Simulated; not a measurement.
# SnO2 (Cassiterite, P4_2/mnm): mode 6 Eu against volume, fitted and tested on a withheld row

System: SnO2 (Cassiterite, P4_2/mnm), 4 O and 2 Sn in the cell. From the study “SnO2 (Cassiterite, P4_2/mnm): zone-centre modes under pressure”.

Method: DFT LDA, scalar-relativistic, plane waves, PAW; PAW set soft_1. Settings shared by all rows: cutoff 420 eV. With the field response the log warns that the k mesh is coarse for the force constants too, so the frequencies are to be taken as unconverged. These are harmonic frequencies at zero temperature: anharmonic shifts, linewidths and thermal expansion are left out. Spin-orbit coupling is left out, which can matter for the heavy elements here. The PAW files were made for PBE; the program adapts parts of them to the functional of the run, but their partial waves stay those of PBE, an approximation that was not tested in this session. Only the zone centre was solved, so an instability at another wavevector cannot show here.

Without the LO-TO term; each mode is tracked from rest by its pattern, and modes that stay within 0.3 cm⁻¹ of each other stand once; the 10 lowest of 11 levels; imaginary frequencies occur in the series; shape and atoms are relaxed in each cell where symmetry leaves them free.

Computed values, one withheld:

| volume (Å³/atom) | mode 6 Eu (cm⁻¹) |
| --- | --- |
| 10.657 | 196.72 |
| 10.894 | 204.96 |
| 11.131 | 211.54 |
| 11.367 | 216.76 |
| 11.604 | 220.88 |
| 11.723 | 222.60 |
| 11.841 | ? |
| 12.078 | 226.55 |
| 12.315 | 228.37 |
| 12.552 | 229.67 |

**Question.** What mode 6 Eu should the row at volume = 11.841 Å³/atom hold? Fit a suitable law to the other rows.

**Law.** A mode obeys ln ω = const − γ ln V where its Grüneisen parameter γ is constant; over this range γ drifts, so a cubic in u = ln(V/11.723) is fitted. In symbols, ln ω = c0 + c1 u + c2 u² + c3 u³, with mode 6 Eu in cm⁻¹.

**Fit.** Least squares on 9 rows gives c0 = 5.40554, c1 = 0.7032, c2 = -4.6877 and c3 = 16.0232.

| volume (Å³/atom) | ln ω | computed | fit | computed − fit |
| --- | --- | --- | --- | --- |
| 10.657 | 5.2818 | 196.72 | 196.765 | -0.045 |
| 10.894 | 5.3228 | 204.96 | 204.881 | 0.079 |
| 11.131 | 5.3544 | 211.54 | 211.513 | 0.027 |
| 11.367 | 5.3788 | 216.76 | 216.789 | -0.029 |
| 11.604 | 5.3976 | 220.88 | 220.933 | -0.053 |
| 11.723 | 5.4054 | 222.60 | 222.636 | -0.036 |
| 12.078 | 5.4230 | 226.55 | 226.506 | 0.044 |
| 12.315 | 5.4310 | 228.37 | 228.314 | 0.056 |
| 12.552 | 5.4366 | 229.67 | 229.709 | -0.039 |

At u = 0 the slope gives γ = −c1 = -0.703, and γ changes by −2 c2 = 9.38 per unit of ln V.

**Prediction.** At volume = 11.841 Å³/atom, the fit gives ln ω = 5.4121, so the law predicts 224.108 cm⁻¹. The computed value is 224.10 cm⁻¹, 0.008 below the prediction (under 0.1 % of it). The row lies between fitted rows, so this is an interpolation.

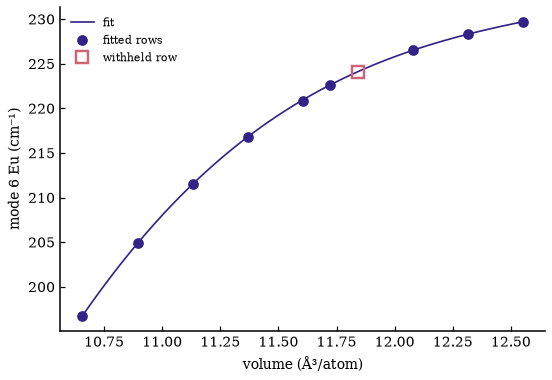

The rows, the fitted law and the withheld row.

Measured cost of this study's runs, whether or not they are used above (LDA, SnO2, 6 atoms, cutoff 420 eV), all on 8 threads of Arm Neoverse V1, shared host:

| run | k-mesh | runs | wall time |
| --- | --- | --- | --- |
| cell relaxation | 6×6×8 | 1 | 6.8 s |
| cell relaxation | 12×12×12 | 10 | 7.8 to 27 s each |
| DFPT phonons and Raman tensors | 12×12×12 | 1 | 9.1 min |
| DFPT phonons | 12×12×12 | 9 | 3.8 to 4.5 min each |

[Hosts, paths, dates, database ids (printed as entryN), source tags and the programs' standing remarks are cut or masked in the printed files.]
